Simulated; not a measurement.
# SnS: projected density of states

SnS in the orthorhombic space group Pnma, a = 11.200 Å, b = 3.987 Å and c = 4.334 Å. An LDA calculation by the program (a plane-wave cutoff of 420 eV and 2 × 6 × 6 k-points); the density of states was taken on 4 × 10 × 10 k-points. The curves are smoothed (Gaussian, σ = 0.1 eV). Zero is the top of the valence band.

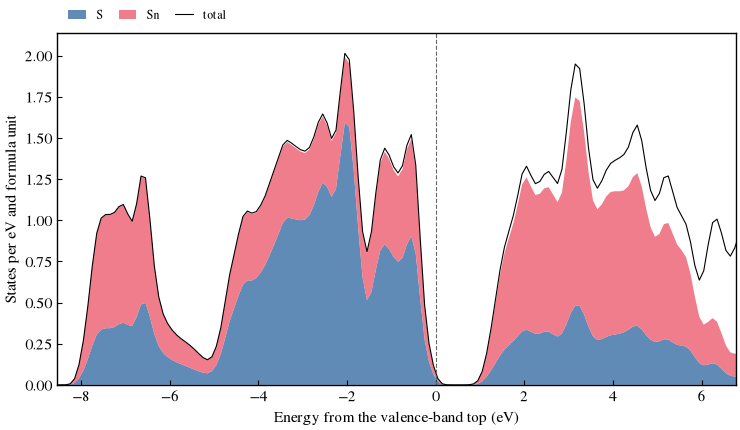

At the top of the valence band, within 1 eV of its edge, the states are a mix of S 3p (57 %), Sn 5s (23 %) and Sn 5p (16 %). Above the gap of 0.8 eV, the first 1.5 eV of empty states are mainly Sn 5p (63 %) with S 3p (17 %). The upper valence band spans 8.0 eV and holds 8 electrons per formula unit. The tallest filled peak in the plot stands near −2.1 eV and is mostly S 3p (78 %) with Sn 5p (15 %).

LDA as a rule gives too small a gap. Spin–orbit coupling is left out; with Sn it would split and shift some states.

Run time: 65 s on 2 threads of Arm Neoverse V2, shared host (SCF, bands and DOS, LDA, SnS, 8 atoms, k-mesh 2×6×6, cutoff 420 eV, dense mesh 4×10×10).
